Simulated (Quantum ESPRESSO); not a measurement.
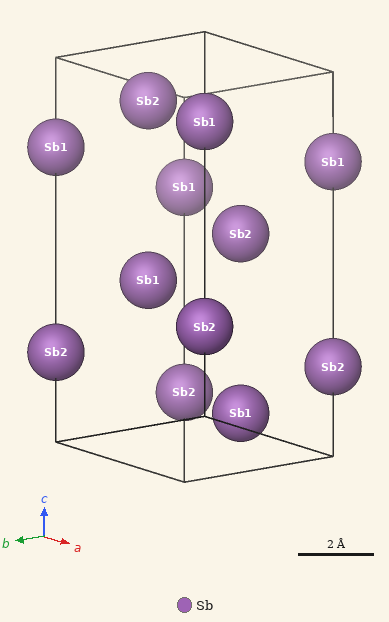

**Figure 1.** The structure as given in the input (spheres-only view of the cell 3 times as large as that of the calculation, set on its symmetry axes, seen at an oblique angle; atoms are numbered from 1 in the order of the input).

# Sb: relaxation of cell and atoms (part 1 of 2)

System: Sb (R-3m, 2 atoms in the cell).
Method: Kohn-Sham DFT of a periodic cell, rev-vdW-DF2, PseudoDojo 0.4.1 SR PBE standard, no spin polarisation (Quantum ESPRESSO 7.5).

The structure derives from an entry of the Crystallography Open Database.

## Log
```
This program is part of the open-source Quantum ESPRESSO suite
     for quantum simulation of materials; please cite
         "P. Giannozzi et al., J. Phys.:Condens. Matter 21 395502 (2009);
         "P. Giannozzi et al., J. Phys.:Condens. Matter 29 465901 (2017);
         "P. Giannozzi et al., J. Chem. Phys. 152 154105 (2020);
          URL
     in publications or presentations arising from this work. More details at

     IMPORTANT: XC functional enforced from input :
     Exchange-correlation= VDW-DF2-B86R
                           (   1   4  26   0   2   0   0)
     Any further DFT definition will be discarded
     Please, verify this is what you really want

     Message from routine setup:
     using ibrav=0 with symmetry is DISCOURAGED, use correct ibrav instead

     G-vector sticks info
     --------------------
     sticks:   dense  smooth     PW     G-vecs:    dense   smooth      PW
     Sum        1549    1549    463                39383    39383    6273

     Using Slab Decomposition

     bravais-lattice index     =            0
     lattice parameter (alat)  =       8.5164  a.u.
     unit-cell volume          =     407.6768 (a.u.)^3
     number of atoms/cell      =            2
     number of atomic types    =            1
     number of electrons       =        30.00
     number of Kohn-Sham states=           22
     kinetic-energy cutoff     =      80.0000  Ry
     charge density cutoff     =     320.0000  Ry
     scf convergence threshold =      4.0E-10
     mixing beta               =       0.5000
     number of iterations used =            8  plain     mixing
     energy convergence thresh.=      1.0E-05
     force convergence thresh. =      4.0E-04
     press convergence thresh. =      3.0E-01
     Exchange-correlation= VDW-DF2-B86R
                           (   1   4  26   0   2   0   0)
     nstep                     =           40

     celldm(1)=   8.516357  celldm(2)=   0.000000  celldm(3)=   0.000000
     celldm(4)=   0.000000  celldm(5)=   0.000000  celldm(6)=   0.000000

     crystal axes: (cart. coord. in units of alat)
               a(1) = (   0.478003   0.275975   0.833877 )
               a(2) = (  -0.478003   0.275975   0.833877 )
               a(3) = (   0.000000  -0.551951   0.833877 )

     reciprocal axes: (cart. coord. in units 2 pi/alat)
               b(1) = (  1.046018  0.603918  0.399739 )
               b(2) = ( -1.046018  0.603918  0.399739 )
               b(3) = (  0.000000 -1.207837  0.399739 )

     PseudoPot. # 1 for Sb read from file:
     Sb.upf
     Pseudo is Norm-conserving + core correction, Zval = 15.0
     Generated using ONCVPSP code by D. R. Hamann
     Using radial grid of 1434 points,  6 beta functions with:
                l(1) =   0
                l(2) =   0
                l(3) =   1
                l(4) =   1
                l(5) =   2
                l(6) =   2

     atomic species   valence    mass     pseudopotential
     Sb               15.00   121.76000     Sb( 1.00)

     12 Sym. Ops., with inversion, found

   Cartesian axes

     site n.     atom                  positions (alat units)
         1        Sb     tau(   1) = (   0.0000000   0.0000000   1.9175243  )
         2        Sb     tau(   2) = (   0.0000000   0.0000000   0.5841056  )

     number of k points=    32  Fermi-Dirac smearing, width (Ry)=  0.0037
                       cart. coord. in units 2pi/alat
        k(    1) = (   0.0000000   0.0000000   0.0000000), wk =   0.0092593
        k(    2) = (   0.0000000  -0.2013062   0.0666232), wk =   0.0555556
        k(    3) = (   0.0000000  -0.4026123   0.1332465), wk =   0.0555556
        k(    4) = (   0.0000000   0.6039185  -0.1998697), wk =   0.0277778
        k(    5) = (  -0.1743363  -0.1006531   0.1332465), wk =   0.0555556
        k(    6) = (  -0.1743363  -0.3019592   0.1998697), wk =   0.1111111
        k(    7) = (  -0.1743363   0.7045716  -0.1332465), wk =   0.1111111
        k(    8) = (  -0.1743363   0.5032654  -0.0666232), wk =   0.1111111
        k(    9) = (  -0.1743363   0.3019592   0.0000000), wk =   0.0555556
        k(   10) = (  -0.3486725  -0.2013062   0.2664929), wk =   0.0555556
        k(   11) = (  -0.3486725   0.8052247  -0.0666232), wk =   0.1111111
        k(   12) = (  -0.3486725   0.6039185  -0.0000000), wk =   0.0555556
        k(   13) = (   0.5230088   0.3019592  -0.3997394), wk =   0.0277778
        k(   14) = (  -0.0000000   0.0000000   0.1998697), wk =   0.0185185
        k(   15) = (  -0.0000000  -0.2013062   0.2664929), wk =   0.0555556
        k(   16) = (  -0.0000000   0.8052247  -0.0666232), wk =   0.0555556
        k(   17) = (  -0.0000000   0.6039185  -0.0000000), wk =   0.0555556
        k(   18) = (  -0.0000000   0.4026123   0.0666232), wk =   0.0555556
        k(   19) = (  -0.1743363  -0.1006531   0.3331162), wk =   0.0555556
        k(   20) = (  -0.1743363   0.9058777   0.0000000), wk =   0.1111111
        k(   21) = (  -0.1743363   0.7045716   0.0666232), wk =   0.1111111
        k(   22) = (  -0.1743363   0.5032654   0.1332465), wk =   0.1111111
        k(   23) = (   0.6973450   0.4026123  -0.3331162), wk =   0.0555556
        k(   24) = (   0.6973450   0.2013062  -0.2664929), wk =   0.1111111
        k(   25) = (   0.6973450  -0.0000000  -0.1998697), wk =   0.0555556
        k(   26) = (   0.5230088   0.3019592  -0.1998697), wk =   0.0555556
        k(   27) = (  -0.0000000   0.0000000   0.3997394), wk =   0.0185185
        k(   28) = (  -0.0000000   1.0065308   0.0666232), wk =   0.0555556
        k(   29) = (  -0.0000000   0.8052247   0.1332465), wk =   0.0555556
        k(   30) = (   0.8716813   0.5032654  -0.2664929), wk =   0.0555556
        k(   31) = (   0.8716813   0.3019592  -0.1998697), wk =   0.0555556
        k(   32) = (   0.0000000   0.0000000  -0.5996091), wk =   0.0092593

     Dense  grid:    39383 G-vectors     FFT dimensions: (  50,  50,  50)

     Initial potential from superposition of free atoms

     starting charge      29.9989, renormalised to      30.0000

     %%%%%%%%%%%%%%%%%%%%%%%%%%%%%%%%%%%%%%%%%%%%%%%%%%%%%%%%%%%%%%%%%%%%%%%%
     %                                                                      %
     % You are using vdW-DF, which was implemented by the Thonhauser group. %
     % Please cite the following two papers that made this development      %
     % possible and the two reviews that describe the various versions:     %
     %                                                                      %
     %   T. Thonhauser et al., PRL 115, 136402 (2015).                      %
     %   T. Thonhauser et al., PRB 76, 125112 (2007).                       %
     %   K. Berland et al., Rep. Prog. Phys. 78, 066501 (2015).             %
     %   D.C. Langreth et al., J. Phys.: Condens. Matter 21, 084203 (2009). %
     %                                                                      %
     % If you are calculating stress with vdW-DF, please also cite:         %
     %                                                                      %
     %   R. Sabatini et al., J. Phys.: Condens. Matter 24, 424209 (2012).   %
     %                                                                      %
     %%%%%%%%%%%%%%%%%%%%%%%%%%%%%%%%%%%%%%%%%%%%%%%%%%%%%%%%%%%%%%%%%%%%%%%%

     %%%%%%%%%%%%%%%%%%%%%%%%%%%%%%%%%%%%%%%%%%%%%%%%%%%%%%%%%%%%%%%%%%%%%%%%
     %                                                                      %
     %  vdW-DF NEWS:                                                        %
     %                                                                      %
     %  * vdW-DF3 is now available. DOI: 10.1021/acs.jctc.0c00471           %
     %    use with input_dft = 'vdW-DF3-opt1' or 'vdW-DF3-opt2'             %
     %                                                                      %
     %  * Unscreened and range-separated hybrid vdW-DF-cx functionals       %
     %    DOI: 10.1063/1.4986522 and 10.1088/1361-648X/ac2ad2               %
     %    use with input_dft = 'vdW-DF-cx0'    and 'vdW-DF-ahcx'            %
     %  * Unscreened and range-separated hybrid vdW-DF2-b86r functionals    %
     %    DOI: 10.1063/1.4986522 and DOI: 10.1103/PhysRevX.12.041003        %
     %    use with input_dft = 'vdW-DF2-br0' and 'vdW-DF2-ahbr'             %
     %                                                                      %
     %%%%%%%%%%%%%%%%%%%%%%%%%%%%%%%%%%%%%%%%%%%%%%%%%%%%%%%%%%%%%%%%%%%%%%%%

     Starting wfcs are   18 randomized atomic wfcs +    4 random wfcs

     Self-consistent Calculation

     iteration #  1     ecut=    80.00 Ry     beta= 0.50
     Davidson diagonalization with overlap
     ethr =  1.00E-02,  avg # of iterations =  5.9

     Threshold (ethr) on eigenvalues was too large:
     Diagonalizing with lowered threshold

     Davidson diagonalization with overlap
     ethr =  3.41E-05,  avg # of iterations =  7.1

     total energy              =    -363.72132912 Ry
     estimated scf accuracy    <       0.01047026 Ry

     iteration #  2     ecut=    80.00 Ry     beta= 0.50
     Davidson diagonalization with overlap
     ethr =  3.49E-05,  avg # of iterations =  1.0

     total energy              =    -363.72161755 Ry
     estimated scf accuracy    <       0.00187962 Ry

     iteration #  3     ecut=    80.00 Ry     beta= 0.50
     Davidson diagonalization with overlap
     ethr =  6.27E-06,  avg # of iterations =  2.2

     total energy              =    -363.72178581 Ry
     estimated scf accuracy    <       0.00009007 Ry

     iteration #  4     ecut=    80.00 Ry     beta= 0.50
     Davidson diagonalization with overlap
     ethr =  3.00E-07,  avg # of iterations =  6.2

     total energy              =    -363.72183986 Ry
     estimated scf accuracy    <       0.00001282 Ry

     iteration #  5     ecut=    80.00 Ry     beta= 0.50
     Davidson diagonalization with overlap
     ethr =  4.27E-08,  avg # of iterations =  2.7

     total energy              =    -363.72184145 Ry
     estimated scf accuracy    <       0.00000069 Ry

     iteration #  6     ecut=    80.00 Ry     beta= 0.50
     Davidson diagonalization with overlap
     ethr =  2.30E-09,  avg # of iterations =  3.5

     total energy              =    -363.72184168 Ry
     estimated scf accuracy    <       0.00000007 Ry

     iteration #  7     ecut=    80.00 Ry     beta= 0.50
     Davidson diagonalization with overlap
     ethr =  2.39E-10,  avg # of iterations =  4.2

     total energy              =    -363.72184170 Ry
     estimated scf accuracy    <          2.7E-09 Ry

     iteration #  8     ecut=    80.00 Ry     beta= 0.50
     Davidson diagonalization with overlap
     ethr =  9.00E-12,  avg # of iterations =  2.8

     total energy              =    -363.72184170 Ry
     estimated scf accuracy    <          1.2E-09 Ry

     iteration #  9     ecut=    80.00 Ry     beta= 0.50
     Davidson diagonalization with overlap
     ethr =  3.85E-12,  avg # of iterations =  2.0

     End of self-consistent calculation

          k = 0.0000 0.0000 0.0000 (  4917 PWs)   bands (ev):

   -18.9845 -18.9845 -18.8956 -18.8956 -18.8709 -18.7813 -18.7813 -18.7750
   -18.6993 -18.6993  -2.3375   5.4391   8.3502   8.6203   8.6203  12.5135
    13.0967  13.0967  15.6668  15.6668  15.7793  17.2141

          k = 0.0000-0.2013 0.0666 (  4927 PWs)   bands (ev):

   -18.9737 -18.9687 -18.8905 -18.8866 -18.8641 -18.7885 -18.7868 -18.7813
   -18.7151 -18.7108  -2.0333   4.3124   8.3967   8.5597   9.0181  12.2040
    12.3926  12.4348  15.1132  15.6341  15.9879  19.0289

          k = 0.0000-0.4026 0.1332 (  4915 PWs)   bands (ev):

   -18.9485 -18.9263 -18.8796 -18.8630 -18.8450 -18.8108 -18.8080 -18.7914
   -18.7531 -18.7380  -1.1397   2.3083   8.4738   8.4949   9.5578  11.0997
    11.1858  11.3657  16.2087  17.0642  17.6331  21.1242

          k = 0.0000 0.6039-0.1999 (  4916 PWs)   bands (ev):

   -18.9328 -18.8858 -18.8725 -18.8490 -18.8385 -18.8299 -18.8157 -18.8054
   -18.7775 -18.7552   0.0048   0.7277   8.4944   8.5958  10.1064  10.2059
    10.6013  10.9064  18.1469  18.8752  19.7323  19.8137

          k =-0.1743-0.1007 0.1332 (  4924 PWs)   bands (ev):

   -18.9829 -18.9546 -18.8935 -18.8829 -18.8619 -18.7918 -18.7893 -18.7777
   -18.7310 -18.7002  -1.9534   4.2774   7.7172   8.0151   9.8254  11.1427
    12.8017  13.6073  14.8361  16.4049  16.7720  18.0940

          k =-0.1743-0.3020 0.1999 (  4928 PWs)   bands (ev):

   -18.9694 -18.9224 -18.8847 -18.8705 -18.8467 -18.8110 -18.7967 -18.7864
   -18.7615 -18.7141  -1.2862   2.9580   7.3058   7.7008   8.7591  12.0840
    12.8503  13.1679  14.4494  17.7047  18.2648  19.7519

          k =-0.1743 0.7046-0.1332 (  4924 PWs)   bands (ev):

   -18.9473 -18.8878 -18.8679 -18.8599 -18.8370 -18.8253 -18.8193 -18.7960
   -18.7817 -18.7392  -0.1188   1.2300   6.8921   7.8277   8.5081  11.8551
    12.0462  13.1540  16.1267  18.5192  19.5651  19.7702

          k =-0.1743 0.5033-0.0666 (  4922 PWs)   bands (ev):

   -18.9526 -18.8808 -18.8729 -18.8575 -18.8443 -18.8241 -18.8192 -18.7960
   -18.7801 -18.7344  -0.4527   1.6142   6.6835   8.5986   9.0063  10.9402
    11.3489  13.7516  16.1450  17.2865  19.0671  20.7654

          k =-0.1743 0.3020 0.0000 (  4927 PWs)   bands (ev):

   -18.9698 -18.9313 -18.8839 -18.8755 -18.8478 -18.8110 -18.7909 -18.7893
   -18.7497 -18.7149  -1.5176   3.2349   7.2574   9.1636   9.3877  10.9585
    11.2166  13.6755  14.8507  16.2805  18.1876  18.4983

          k =-0.3487-0.2013 0.2665 (  4928 PWs)   bands (ev):

   -18.9796 -18.9043 -18.8916 -18.8562 -18.8417 -18.8140 -18.8098 -18.7910
   -18.7715 -18.7020  -0.8980   2.9947   6.2632   7.1314   7.3116  12.3424
    14.4458  14.6318  15.2825  18.5799  19.0651  19.8816

          k =-0.3487 0.8052-0.0666 (  4920 PWs)   bands (ev):

   -18.9691 -18.8919 -18.8841 -18.8508 -18.8326 -18.8277 -18.8097 -18.8036
   -18.7765 -18.7139  -0.0865   2.0266   5.4063   6.9924   7.2613  12.9750
    14.1566  14.6099  15.8848  19.3257  20.2434  20.9389

          k =-0.3487 0.6039-0.0000 (  4906 PWs)   bands (ev):

   -18.9560 -18.8780 -18.8587 -18.8562 -18.8520 -18.8344 -18.8123 -18.7966
   -18.7841 -18.7316   0.6856   0.8557   5.3906   7.6083   7.8492  12.5624
    12.8898  15.7219  15.7766  17.0920  18.4938  20.8569

          k = 0.5230 0.3020-0.3997 (  4928 PWs)   bands (ev):

   -18.9778 -18.9001 -18.8869 -18.8351 -18.8327 -18.8290 -18.8159 -18.8074
   -18.7710 -18.7030   0.0069   2.3396   4.9956   6.6801   6.7773  12.0525
    15.2802  15.8891  17.2222  19.6589  20.7155  21.1843

          k =-0.0000 0.0000 0.1999 (  4919 PWs)   bands (ev):

   -18.9741 -18.9741 -18.8914 -18.8914 -18.8667 -18.7846 -18.7846 -18.7788
   -18.7106 -18.7106  -2.0900   4.2355   8.6841   8.6841   9.1066  12.3147
    12.3338  12.3338  15.3524  16.0749  16.0749  18.5587

          k =-0.0000-0.2013 0.2665 (  4944 PWs)   bands (ev):

   -18.9647 -18.9505 -18.8830 -18.8826 -18.8595 -18.7917 -18.7904 -18.7869
   -18.7365 -18.7193  -1.6317   3.2867   7.1478   9.0802  10.4294  10.8921
    11.1250  13.7527  15.4485  16.1451  17.6412  18.4767

          k =-0.0000 0.8052-0.0666 (  4933 PWs)   bands (ev):

   -18.9338 -18.9295 -18.8741 -18.8621 -18.8451 -18.8095 -18.8067 -18.7949
   -18.7546 -18.7522  -0.6241   1.7824   6.5523   8.4691   9.5294  11.2548
    11.3202  13.6241  16.5558  17.5604  18.0916  19.8382

          k =-0.0000 0.6039-0.0000 (  4918 PWs)   bands (ev):

   -18.9460 -18.8892 -18.8777 -18.8437 -18.8377 -18.8310 -18.8159 -18.8044
   -18.7761 -18.7397  -0.0801   1.1545   7.0291   7.8273   8.5467  11.9560
    12.0355  12.7038  15.5916  19.3223  20.0189  20.3439

          k =-0.0000 0.4026 0.0666 (  4915 PWs)   bands (ev):

   -18.9707 -18.9135 -18.8892 -18.8606 -18.8439 -18.8116 -18.8107 -18.7858
   -18.7645 -18.7126  -1.2352   2.8758   7.6686   7.8152   8.2906  11.9460
    12.5000  13.0953  14.5552  17.7952  18.2367  20.2794

          k =-0.1743-0.1007 0.3331 (  4934 PWs)   bands (ev):

   -18.9717 -18.9332 -18.8889 -18.8750 -18.8547 -18.7980 -18.7949 -18.7806
   -18.7554 -18.7119  -1.4121   2.9841   7.4096   7.8173   9.0177  12.1129
    12.9895  13.1256  14.8144  17.8408  18.4330  19.4889

          k =-0.1743 0.9059 0.0000 (  4941 PWs)   bands (ev):

   -18.9604 -18.9162 -18.8810 -18.8668 -18.8442 -18.8107 -18.7990 -18.7888
   -18.7710 -18.7239  -0.6629   2.2335   6.1490   6.9252   9.1755  11.7331
    13.8502  14.1280  15.4551  18.4379  18.8181  19.9022

          k =-0.1743 0.7046 0.0666 (  4929 PWs)   bands (ev):

   -18.9516 -18.8990 -18.8729 -18.8591 -18.8316 -18.8254 -18.8153 -18.7952
   -18.7747 -18.7356   0.3332   1.1778   6.0241   6.1106   9.6370  10.9258
    14.4844  14.6150  16.0374  16.4716  20.5504  20.8216

          k =-0.1743 0.5033 0.1332 (  4915 PWs)   bands (ev):

   -18.9637 -18.8836 -18.8801 -18.8528 -18.8409 -18.8276 -18.8133 -18.8004
   -18.7776 -18.7211  -0.4246   1.9930   6.2126   7.0137   8.6861  11.6332
    13.5966  13.8478  15.4608  18.6188  18.9748  20.0608

          k = 0.6973 0.4026-0.3331 (  4933 PWs)   bands (ev):

   -18.9688 -18.9086 -18.8882 -18.8549 -18.8393 -18.8141 -18.8086 -18.7910
   -18.7734 -18.7138  -0.2830   2.2121   5.3212   7.1123   7.4747  12.7079
    14.1516  15.1748  16.0466  19.4768  19.9870  20.6529

          k = 0.6973 0.2013-0.2665 (  4925 PWs)   bands (ev):

   -18.9628 -18.8998 -18.8813 -18.8547 -18.8309 -18.8252 -18.8118 -18.7963
   -18.7748 -18.7219   0.2989   1.6527   5.1404   6.0289   8.5668  12.3309
    13.8043  16.0215  16.3456  17.5911  20.6913  21.4961

          k = 0.6973-0.0000-0.1999 (  4916 PWs)   bands (ev):

   -18.9560 -18.8781 -18.8581 -18.8579 -18.8505 -18.8342 -18.8126 -18.7977
   -18.7831 -18.7317   0.7266   0.8088   5.6563   6.5496   9.2093  10.9596
    14.7742  14.8306  16.1414  16.3147  20.0209  20.5310

          k = 0.5230 0.3020-0.1999 (  4920 PWs)   bands (ev):

   -18.9682 -18.8963 -18.8846 -18.8361 -18.8335 -18.8321 -18.8175 -18.8044
   -18.7729 -18.7141  -0.0569   1.9295   5.5124   7.0580   7.2792  12.5411
    14.0314  14.9922  15.6487  19.6281  20.2529  21.2131

          k =-0.0000 0.0000 0.3997 (  4943 PWs)   bands (ev):

   -18.9500 -18.9500 -18.8823 -18.8823 -18.8569 -18.7915 -18.7915 -18.7877
   -18.7367 -18.7367  -1.4080   2.4009   8.9021   8.9021   9.7496  11.1404
    11.1404  11.8025  16.1699  17.4556  17.4556  21.0842

          k =-0.0000 1.0065 0.0666 (  4936 PWs)   bands (ev):

   -18.9455 -18.9352 -18.8767 -18.8755 -18.8528 -18.7953 -18.7951 -18.7931
   -18.7535 -18.7410  -0.8827   1.9377   6.7339   8.7156   9.6823  11.1546
    11.5450  13.9826  16.4039  17.3020  18.4459  20.0882

          k =-0.0000 0.8052 0.1332 (  4946 PWs)   bands (ev):

   -18.9460 -18.9213 -18.8797 -18.8587 -18.8423 -18.8098 -18.8090 -18.7904
   -18.7640 -18.7399  -0.0168   1.5233   5.3548   7.6249   8.3072  12.6718
    12.8379  15.5745  15.8141  17.4831  18.3216  20.6719

          k = 0.8717 0.5033-0.2665 (  4930 PWs)   bands (ev):

   -18.9479 -18.9276 -18.8803 -18.8711 -18.8498 -18.8001 -18.7977 -18.7886
   -18.7620 -18.7383  -0.6721   1.6600   6.9996   8.0726   8.9633  12.0454
    12.1579  13.5399  15.7829  18.6734  19.3653  20.1544

          k = 0.8717 0.3020-0.1999 (  4934 PWs)   bands (ev):

   -18.9490 -18.9226 -18.8756 -18.8698 -18.8422 -18.8118 -18.7957 -18.7932
   -18.7633 -18.7380  -0.1442   1.6372   5.7643   6.4769  10.0159  10.8311
    14.6413  14.7545  16.2269  16.5298  20.3397  20.8184
```

The rev-vdW-DF2 cell relaxation behind this (2 atoms in its input) took 11 min on one thread of Arm Neoverse V2. Command: `OMP_NUM_THREADS=1 pw.x -in pw.in > pw.out`. The host was shared with other jobs, which can slow a run.
